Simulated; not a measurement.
# Direct or indirect: AgI (P6_3mc)

```
I Ag
1.0
     4.59000    0.00000    0.00000
    -2.29500    3.97506    0.00000
     0.00000    0.00000    7.52000
I Ag
2 2
Cartesian
  0.0000 2.6500 3.7600
  2.2950 1.3250 0.0000
  0.0000 2.6500 0.9776
  2.2950 1.3250 4.7376
```

Method: PBE, independent particles, without spin-orbit coupling, line width 0.1 eV (Gaussian). The band structure gives a fundamental gap of 1.38 eV. The spectrum of vertical transitions near the edge:

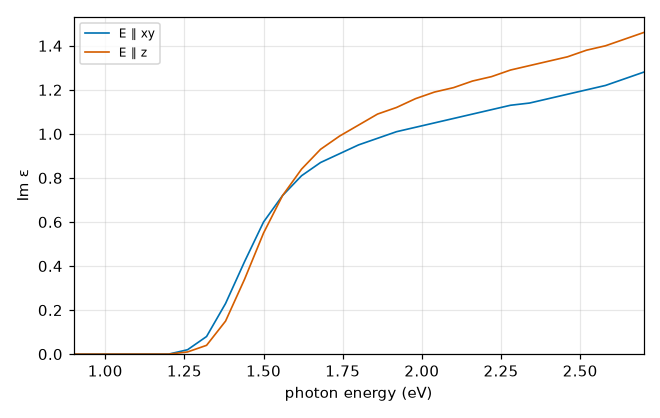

(1) Is the gap direct or indirect, and about where do vertical transitions set in?

Answers

(1) Direct: the band path has its least direct gap at the fundamental one, 1.38 eV, and the curves rise from there. Lines are broadened by 0.1 eV, which spreads the edge.

What the underlying runs cost (PBE, AgI, 4 atoms, k-mesh 6×6×3, cutoff 420 eV), all on 4 threads of Arm Neoverse V1, shared host:

| run | dense mesh | wall time |
| --- | --- | --- |
| SCF and bands | – | 7.4 s |
| SCF and optical response | 9×9×4 | 2.5 min |

[Logs are printed without paths, hosts, clocks, repeated set-up lines and the standing remarks that a program may print on its own settings, such as how far it seeks lower states.]
